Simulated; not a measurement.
## TiFe: single-point calculation

System: TiFe (Pm-3m, 2 atoms in the cell).
Method: DFT, PBE, PAW with the program's default frozen-core files, scalar-relativistic.

The structure derives from an entry of the Crystallography Open Database. It belongs to a series of runs on one base structure; here: spiral at 1 of the way from GAMMA to M, PAW files. Figures and captions count atoms from 1; the log counts them from 0 in places.

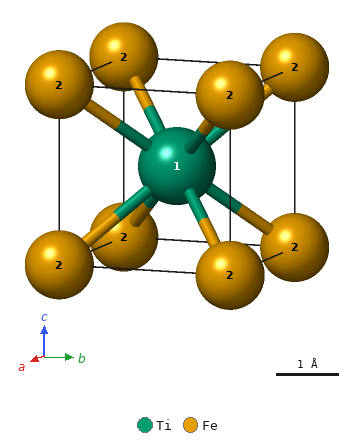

Fig. 1: The structure as given in the input (ball-and-stick view of the cell of the calculation, seen slightly off an axis; atoms are numbered from 1 in the order of the input). Near neighbours in the crystal (not all of them lie inside the picture): Ti has 8 Fe at 2.58 Å; Fe has 8 Ti at 2.58 Å.

**Results in brief**

| quantity | value |
| --- | --- |
| outcome | converged |
| space group (tolerance 0.01 Å) | Pm-3m (221) |
| electrons treated | 28 |
| free energy | −6981.0038 eV |
| Fermi energy | 16.989 eV |
| net moment of the cell | 0.00 μB |
| integrated absolute moment | 0.00 μB |
| hardware | 2 threads of Arm Neoverse V1, 24 GiB of memory available, shared host |
| wall time | 2.3 min (CPU time 4.5 min) |
| peak memory | 0.77 GiB |

Warnings of the run: some starting moments were not kept.

**The input**
```yaml
crystal:
  lattice:
    - [2.976, 0.0, 0.0]
    - [0.0, 2.976, 0.0]
    - [0.0, 0.0, 2.976]
  atoms:
    - { symbol: Ti, position: [0.5, 0.5, 0.5] }
    - { symbol: Fe, position: [0.0, 0.0, 0.0], spin: 3.0, spin_axis: [1.0, 0.0, 0.0] }
magnetization:
  noncollinear: true
  spin_spiral: { q: [0.5, 0.5, 0.0] }
kpoints:
  mp_grid: { grid: [12, 12, 12] }
scf:
  occupations: { method: fermi_dirac, width: 0.05 }
  lower_state_search: "off"
hamiltonian:
  xc: pbe
  pseudopotentials: { kind: paw }
output:
  eigenvalues: false
```

Command:
```bash
dft run input.yaml --threads 2 --pin off --max-ram 5120MiB --backend cpu --events-out ev --progress --plain --runs-dir out
```

**Output**
```
settings of this run that can trade accuracy for cost: output.eigenvalues: false. Do not mix this run's numbers with those of runs without the same settings; the input reference describes each key
Engine: dft, aarch64-unknown-linux-gnu
Pseudopotentials: kind: paw
Pseudopotential: Ti, paw, valence charge 12, recommended cutoff 420 eV (normal), Ti.paw
Pseudopotential: Fe, paw, valence charge 16, recommended cutoff 420 eV (normal), Fe.paw
Functional definition: PBE
  parameter kappa = 0.804
  parameter beta = 0.06672455060314922
  exchange = pbe_x(kappa = kappa, mu = beta*pi^2/3)
  correlation = pbe_c(beta = beta)
Crystal: 2 atoms, lattice volume = 26.357 Å³
Basis set: ecut = 420 eV, 485 PW (Γ)
Bands: 36, of which v1, the nominal top of the filled ones, is band 28 counted from 1 (27 counted from 0)
Symmetry: 4 space group operations
k-points: 301 of 1728
Spin spiral: q = (0.5, 0.5, 0) of the reciprocal vectors; moments are told in the frame that turns with it, a site's in that at the site
Non-local potential: Ti, projectors of the file, l = 0: 3, l = 1: 2, l = 2: 3, l = 3: 1
Non-local potential: Fe, projectors of the file, l = 0: 3, l = 1: 2, l = 2: 3, l = 3: 1
PAW form: soft (Blöchl's): semilocal exchange-correlation on the pseudo side does not see the compensation charge
PAW one-centre angular grid: Ti, 590 points (default); XC on 64 Gauss nodes
PAW one-centre angular grid: Fe, 590 points (default); XC on 64 Gauss nodes
Initial density: superposition of atomic densities (chi_scale 0.1, normalization cell)
Starting moments: Σ|m| = 3 μB on 1 of 2 sites
Initial wavefunctions: pseudopotential atomic-orbital guess
Functional: x = pbe(κ = 0.804, μ = 0.2195149727645171), c = pbe(β = 0.06672455060314922)
SCF iter   1: F=—  HF=-6980.951130 eV  |F-HF|=—  |Δ(HF+E_count)|=         —  Δρ=2.10e-1  dr2=5.05e0  dr2_m=2.94e0  ethr=3.10e-3  |M|=1.18e0 ∫|m|=1.51e0 μB  |m|>n=0.0e0 m-floor=0.0e0 τ_xc=1.6e-2 mc-row=0.0e0  β_m=0.30  ⟨swp⟩=6.0  Hψ=53387  notcnv=0
preconditioner: auto → none  [metal: Δε(μ)=0.004 eV  Ē_g=4.508 eV  σ=0.050 eV  W_gap=0.02  n_scr=6 (ndim 8)  ℏωp=25.1 eV  f_vac=0.000  D(μ)=1.37/eV (n_scr^D=18)]
SCF iter   2: F=—  HF=-6983.916263 eV  |F-HF|=—  |Δ(HF+E_count)|=    2.97e0  Δρ=4.85e-1  dr2=6.84e1  dr2_m=1.75e0  ethr=3.10e-3  |M|=1.26e0 ∫|m|=1.64e0 μB  |m|>n=0.0e0 m-floor=0.0e0 τ_xc=7.0e-3 mc-row=0.0e0  β_m=0.30  ⟨swp⟩=4.6  Hψ=27486  notcnv=1  defer=407
SCF iter   3: F=—  HF=-6980.840903 eV  |F-HF|=—  |Δ(HF+E_count)|=    3.08e0  Δρ=1.39e-1  dr2=2.78e0  dr2_m=1.29e0  ethr=3.10e-3  |M|=9.68e-1 ∫|m|=1.28e0 μB  |m|>n=0.0e0 m-floor=0.0e0 τ_xc=5.4e-3 mc-row=0.0e0  β_m=0.30  ⟨swp⟩=4.4  Hψ=27503  notcnv=0  defer=84
SCF iter   4: F=—  HF=-6980.729433 eV  |F-HF|=—  |Δ(HF+E_count)|=   1.11e-1  Δρ=9.79e-2  dr2=3.11e-2  dr2_m=6.36e-1  ethr=3.10e-3  |M|=9.72e-1 ∫|m|=1.29e0 μB  |m|>n=0.0e0 m-floor=0.0e0 τ_xc=2.2e-3 mc-row=0.0e0  β_m=0.30  ⟨swp⟩=3.0  Hψ=16660  notcnv=0  defer=338
SCF iter   5: F=—  HF=-6980.810166 eV  |F-HF|=—  |Δ(HF+E_count)|=   8.07e-2  Δρ=7.83e-2  dr2=2.74e-1  dr2_m=4.05e-1  ethr=1.11e-4  |M|=9.20e-1 ∫|m|=1.23e0 μB  |m|>n=0.0e0 m-floor=0.0e0 τ_xc=1.7e-3 mc-row=0.0e0  β_m=0.30  ⟨swp⟩=3.5  Hψ=25724  notcnv=0  defer=366
SCF iter   6: F=—  HF=-6980.837969 eV  |F-HF|=—  |Δ(HF+E_count)|=   2.78e-2  Δρ=7.87e-2  dr2=1.78e-1  dr2_m=4.10e-1  ethr=1.11e-4  |M|=7.80e-1 ∫|m|=1.06e0 μB  |m|>n=0.0e0 m-floor=0.0e0 τ_xc=1.2e-3 mc-row=0.0e0  β_m=0.30  ⟨swp⟩=3.3  Hψ=22464  notcnv=0  defer=348
SCF iter   7: F=—  HF=-6980.863652 eV  |F-HF|=—  |Δ(HF+E_count)|=   2.57e-2  Δρ=6.70e-2  dr2=4.58e-4  dr2_m=2.97e-1  ethr=1.11e-4  |M|=7.17e-1 ∫|m|=9.82e-1 μB  |m|>n=0.0e0 m-floor=0.0e0 τ_xc=8.8e-4 mc-row=0.0e0  β_m=0.30  ⟨swp⟩=2.8  Hψ=17113  notcnv=0  defer=294
SCF iter   8: F=—  HF=-6980.890098 eV  |F-HF|=—  |Δ(HF+E_count)|=   2.64e-2  Δρ=5.95e-2  dr2=2.74e-3  dr2_m=2.33e-1  ethr=1.63e-6  |M|=6.49e-1 ∫|m|=8.95e-1 μB  |m|>n=0.0e0 m-floor=0.0e0 τ_xc=7.2e-4 mc-row=0.0e0  β_m=0.30  ⟨swp⟩=3.1  Hψ=25751  notcnv=0  defer=251
Mixer restart at iter 8: flushing history
spin-set hold released at iteration 8 (site moments contracting): the magnetisation degrees of freedom join the quasi-Newton model from the next iteration; the mixer history was flushed
SCF iter   9: F=—  HF=-6980.912819 eV  |F-HF|=—  |Δ(HF+E_count)|=   2.27e-2  Δρ=5.33e-2  dr2=4.01e-2  dr2_m=1.87e-1  ethr=1.63e-6  |M|=5.88e-1 ∫|m|=8.18e-1 μB  |m|>n=0.0e0 m-floor=0.0e0 τ_xc=5.9e-4 mc-row=0.0e0  β_m=0.65  ⟨swp⟩=3.1  Hψ=24050  notcnv=0  defer=240
SCF iter  10: F=—  HF=-6981.156072 eV  |F-HF|=—  |Δ(HF+E_count)|=   2.43e-1  Δρ=1.16e-1  dr2=3.82e0  dr2_m=1.11e-1  ethr=1.63e-6  |M|=4.64e-1 ∫|m|=6.50e-1 μB  |m|>n=0.0e0 m-floor=0.0e0 τ_xc=4.0e-4 mc-row=0.0e0  β_m=0.15  ⟨swp⟩=4.9  Hψ=38778  notcnv=0  defer=233  recentre
SCF iter  11: F=—  HF=-6980.948978 eV  |F-HF|=—  |Δ(HF+E_count)|=   2.07e-1  Δρ=3.98e-2  dr2=8.08e-4  dr2_m=1.05e-1  ethr=1.63e-6  |M|=4.47e-1 ∫|m|=6.31e-1 μB  |m|>n=0.0e0 m-floor=0.0e0 τ_xc=3.6e-4 mc-row=0.0e0  β_m=0.28  ⟨swp⟩=4.1  Hψ=37709  notcnv=0  defer=199
SCF iter  12: F=—  HF=-6980.994241 eV  |F-HF|=—  |Δ(HF+E_count)|=   4.53e-2  Δρ=1.27e-2  dr2=6.94e-3  dr2_m=1.09e-2  ethr=1.63e-6  |M|=1.79e-1 ∫|m|=2.66e-1 μB  |m|>n=0.0e0 m-floor=0.0e0 τ_xc=1.0e-4 mc-row=0.0e0  β_m=0.33  ⟨swp⟩=4.1  Hψ=29218  notcnv=0  defer=199
SCF iter  13: F=—  HF=-6981.000356 eV  |F-HF|=—  |Δ(HF+E_count)|=   6.12e-3  Δρ=3.82e-3  dr2=6.69e-4  dr2_m=1.28e-3  ethr=1.63e-6  |M|=6.04e-2 ∫|m|=1.01e-1 μB  |m|>n=0.0e0 m-floor=0.0e0 τ_xc=5.8e-5 mc-row=0.0e0  β_m=0.67  ⟨swp⟩=3.4  Hψ=26254  notcnv=0  defer=109
SCF iter  14: F=—  HF=-6981.002789 eV  |F-HF|=—  |Δ(HF+E_count)|=   2.43e-3  Δρ=3.02e-3  dr2=3.98e-4  dr2_m=6.44e-4  ethr=1.63e-6  |M|=5.10e-2 ∫|m|=7.68e-2 μB  |m|>n=0.0e0 m-floor=0.0e0 τ_xc=9.0e-6 mc-row=0.0e0  β_m=0.79  ⟨swp⟩=2.1  Hψ=19847  notcnv=0  defer=105
SCF iter  15: F=—  HF=-6981.003746 eV  |F-HF|=—  |Δ(HF+E_count)|=   9.58e-4  Δρ=6.45e-4  dr2=1.95e-5  dr2_m=3.06e-5  ethr=1.42e-6  |M|=1.16e-2 ∫|m|=1.74e-2 μB  |m|>n=0.0e0 m-floor=0.0e0 τ_xc=4.7e-7 mc-row=0.0e0  β_m=0.80  ⟨swp⟩=2.0  Hψ=18933  notcnv=0  defer=105
SCF iter  16: F=—  HF=-6981.003800 eV  |F-HF|=—  |Δ(HF+E_count)|=   5.36e-5  Δρ=2.01e-4  dr2=8.14e-6  dr2_m=1.38e-6  ethr=6.97e-8  |M|=1.34e-3 ∫|m|=2.40e-3 μB  |m|>n=0.0e0 m-floor=0.0e0 τ_xc=5.7e-8 mc-row=0.0e0  β_m=0.85  ⟨swp⟩=3.6  Hψ=25844  notcnv=0  defer=102
SCF iter  17: F=—  HF=-6981.003803 eV  |F-HF|=—  |Δ(HF+E_count)|=   3.38e-6  Δρ=1.42e-4  dr2=6.09e-6  dr2_m=1.78e-7  ethr=2.91e-8  |M|=3.52e-4 ∫|m|=7.77e-4 μB  |m|>n=0.0e0 m-floor=0.0e0 τ_xc=8.3e-9 mc-row=0.0e0  β_m=0.92  ⟨swp⟩=2.0  Hψ=14171  notcnv=0  defer=102
SCF iter  18: F=—  HF=-6981.003804 eV  |F-HF|=—  |Δ(HF+E_count)|=   4.01e-7  Δρ=1.22e-4  dr2=3.75e-6  dr2_m=1.54e-8  ethr=2.17e-8  |M|=3.31e-5 ∫|m|=1.89e-4 μB  |m|>n=0.0e0 m-floor=0.0e0 τ_xc=4.3e-10 mc-row=0.0e0  β_m=0.71  ⟨swp⟩=2.1  Hψ=13148  notcnv=0  defer=102
SCF iter  19: F=—  HF=-6981.003804 eV  |F-HF|=—  |Δ(HF+E_count)|=   1.70e-7  Δρ=4.73e-5  dr2=5.64e-7  dr2_m=9.85e-9  ethr=1.34e-8  |M|=7.80e-6 ∫|m|=1.49e-4 μB  |m|>n=0.0e0 m-floor=0.0e0 τ_xc=1.9e-10 mc-row=0.0e0  β_m=0.86  ⟨swp⟩=1.0  Hψ=10735  notcnv=0  defer=102
iter 20 did not close the SCF: its close was put off for a magnetic moment that had not settled (scf_convergence_deferred on its scf_iter line)
SCF iter  20: F=-6981.003804 eV  HF=-6981.003804 eV  |F-HF|=1.75e-8  |Δ(HF+E_count)|=   2.52e-9  Δρ=7.80e-6  dr2=1.94e-8  dr2_m=7.65e-10  ethr=3.57e-10  |M|=2.67e-6 ∫|m|=2.55e-5 μB  |m|>n=0.0e0 m-floor=0.0e0 τ_xc=9.6e-13 mc-row=0.0e0  β_m=0.73  ⟨swp⟩=2.0  Hψ=33201  notcnv=0
iter 21 did not close the SCF: its close was put off for a magnetic moment that had not settled (scf_convergence_deferred on its scf_iter line)
SCF iter  21: F=-6981.003804 eV  HF=-6981.003804 eV  |F-HF|=2.38e-9  |Δ(HF+E_count)|=   3.52e-9  Δρ=3.61e-6  dr2=3.10e-9  dr2_m=3.64e-10  ethr=6.93e-11  |M|=8.44e-6 ∫|m|=2.00e-5 μB  |m|>n=0.0e0 m-floor=0.0e0 τ_xc=3.6e-13 mc-row=0.0e0  β_m=0.86  ⟨swp⟩=1.9  Hψ=32681  notcnv=0
iter 22 did not close the SCF: its close was put off for a magnetic moment that had not settled (scf_convergence_deferred on its scf_iter line)
SCF iter  22: F=-6981.003804 eV  HF=-6981.003804 eV  |F-HF|=3.61e-9  |Δ(HF+E_count)|=  4.67e-10  Δρ=3.60e-6  dr2=3.69e-9  dr2_m=4.39e-11  ethr=1.11e-11  |M|=6.71e-6 ∫|m|=1.26e-5 μB  |m|>n=0.0e0 m-floor=0.0e0 τ_xc=1.1e-13 mc-row=0.0e0  β_m=0.92  ⟨swp⟩=1.5  Hψ=24379  notcnv=0
SCF iter  23: F=-6981.003804 eV  HF=-6981.003804 eV  |F-HF|=1.00e-10  |Δ(HF+E_count)|=  1.46e-10  Δρ=6.31e-7  dr2=1.06e-10  dr2_m=2.46e-12  ethr=1.11e-11  |M|=1.02e-6 ∫|m|=2.69e-6 μB  |m|>n=0.0e0 m-floor=0.0e0 τ_xc=8.8e-15 mc-row=0.0e0  ⟨swp⟩=1.4  Hψ=24508  notcnv=0
WARN: the starting moments were not kept: the SCF closed with an absolute magnetisation of 2.6e-6 μB, where they sum to 3 μB in size (1 site). That is at most 0.1 of that sum. Measured as dr2_m measures the in/out step, that magnetisation stands 4.8e-12 eV from none, at or under the dr2_threshold of 1.0e-7 eV: it is no larger than a step whose dr2_m would equal this threshold. The system may hold no moment; this SCF shows only that its start led to no more than that. To try another start: raise the starting moments (crystal.atoms[].spin, magnetization.per_species, magnetization.initial_magnetization, or on a non-collinear deck that types none of these the spinor_matrix: blocks that start its atoms; where the total moment is fixed, keep their sum and leave initial_magnetization as it is; typed ones take the place of any that the run laid by itself, positive ones on a crystal's lanthanoids without a Hubbard term where scf.initial_density.shell_occupations: [] is typed) or, if the notice of its spin-set hold's release reads "site moments contracting" or "site moments show no strong build", lengthen the hold (scf.mixing.spin_hold: { on: { confirm: 4 } }). Each may lead to a state that holds a moment. A second SCF, from the converged charge density, with the starting moments and any scf.initial_density.shell_occupations laid on it anew, would have followed, and was not run: the deck does not ask for one (magnetization.retry_lost_moments is false, the default). To let it run, set magnetization.retry_lost_moments: true and run the deck again, where that key's refused combinations let it; where memory then withholds it, that run's warning says so.
SCF 1 converged in 23 iterations: F = -6981.003804 eV  dr2 = 1.06e-10
  greatest PAW one-centre occupation: 1.000 electrons in one spin orbital (limit 2), on the Fe atom at site 1 (counted from 0), in its partial waves of l = 0
```

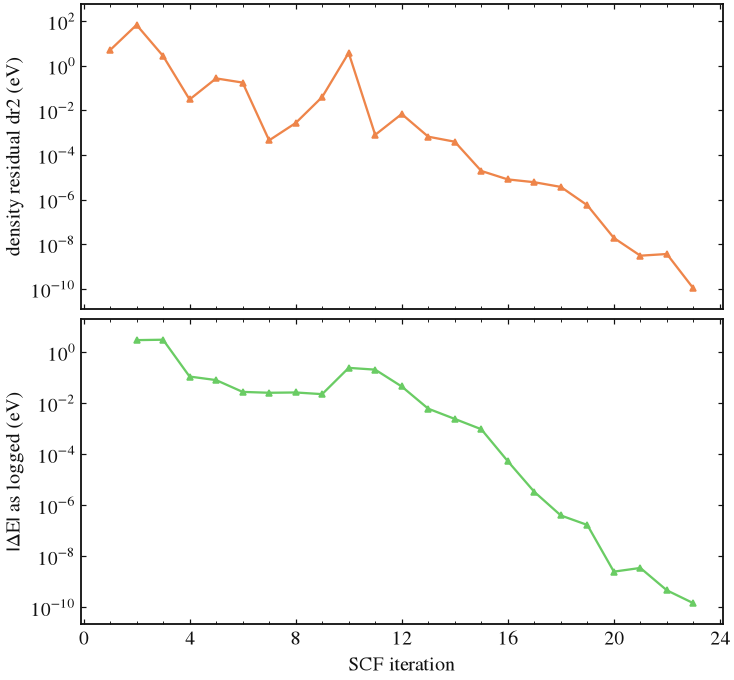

Fig. 2: Convergence of the self-consistent field: density residual dr2 and size of the energy change against the SCF iteration. The residual falls unevenly and jumps up by a factor of two or more 6 times on the way down.

```
SCF converged after 23 iterations
Magnetization: |M| = 0.0000 μB,  M = (-0.0000, +0.0000, +0.0000) μB
Absolute magnetization: 0.0000 μB (∫|m|, with the PAW one-centre terms)
  site 0: m = (+0.0000, +0.0000, +0.0000) μB, |m| = 0.0000 μB  (R = 1.06 Å)
  site 1: m = (-0.0000, +0.0000, +0.0000) μB, |m| = 0.0000 μB  (R = 1.06 Å)
Free energy (F): -6981.003804 eV
Harris-Foulkes:  -6981.003804 eV  (|F-HF|=1.00e-10)
Internal energy: -6981.000272 eV  (E = F + TS)
E sigma→0 (E₀):  -6981.002038 eV
Entropy (-TS):   -0.003531 eV (-1.766 meV/atom)
Fermi energy:    16.989458 eV
--- Per-component energies (eV) ---
  E_band       = -353.978540
  E_kinetic    = 628.367121
  E_local      = -2961.342434  (includes V_loc(G=0)·N_el)
  E_nonlocal   = 221.099495
  E_hartree    = 1250.888107
  E_xc         = -217.234440
  E_vxc        = -276.272011  (∫ρ·V_xc dr)
  E_paw        = -2412.068816  (= ΣΔE_a)
  E_vpaw       = -467.608211  (= ΣTr[D̂ρ^β])
  E_aug_tail   = 0.000892  (compensation charges beyond the density's cutoff)
  E_ewald      = -3490.710198
  E_smearing   = -0.003531  (= −TS)
  E_closure    = 0.000000  (closes the sum)
  Σ components = -6981.003804   (vs F -6981.003804, Δ=0.00e0)
settings of this run that can trade accuracy for cost: output.eigenvalues: false. Do not mix this run's numbers with those of runs without the same settings; the input reference describes each key
```
